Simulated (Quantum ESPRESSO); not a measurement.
# Neighbours in VS₂, shell by shell

VS₂ (space group P3̄m1, No. 164), with a = 3.186 Å and c = 5.918 Å. This is the relaxed structure, by PBE with D2 dispersion in Quantum ESPRESSO.

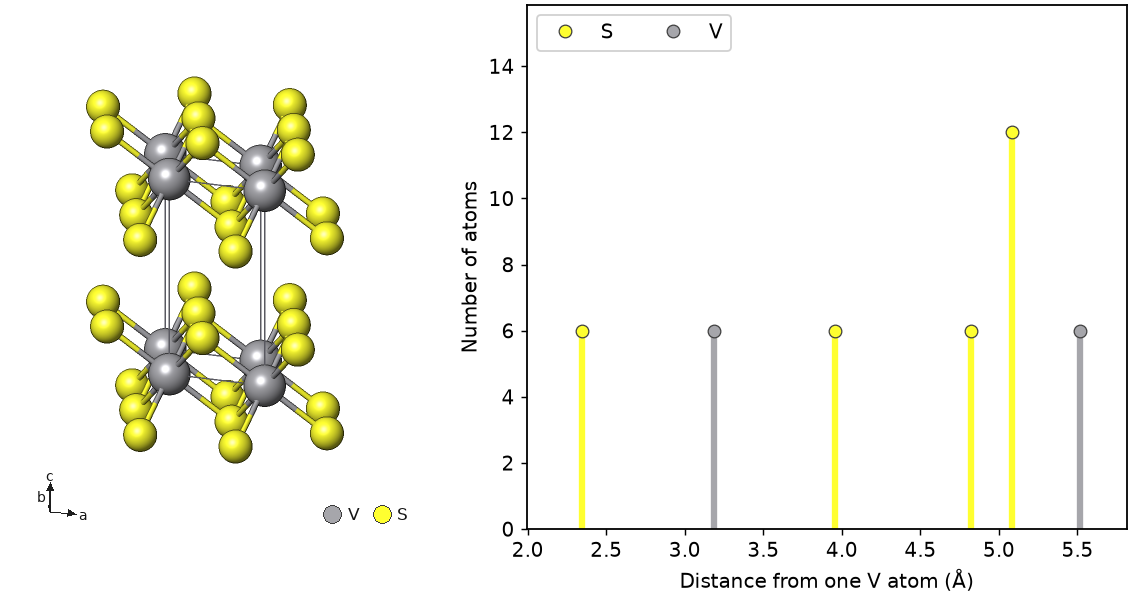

Counting outward from one V, the atoms come in shells: 6 S at 2.35 Å, 6 V at 3.19 Å, 6 S at 3.96 Å and 6 S at 4.82 Å. A pair distribution function has its peaks at these distances, each broadened by the atoms' motion. The nearest other V atoms lie 3.19 Å away, 1.36 times as far as the first shell.

| distance (Å) | element | atoms |
| --- | --- | --- |
| 2.349 | S | 6 |
| 3.186 | V | 6 |
| 3.959 | S | 6 |
| 4.822 | S | 6 |
| 5.082 | S | 12 |
| 5.519 | V | 6 |

The run (Quantum ESPRESSO's pw.x, cell relaxation, PBE+D2, spin-polarised, VS2, 3 atoms, k-mesh 12×12×6, cutoff 612.3 eV) took 4.8 min on 8 MPI ranks of Arm Neoverse V1, shared host.

[This study's Quantum ESPRESSO runs used version 7.5.]
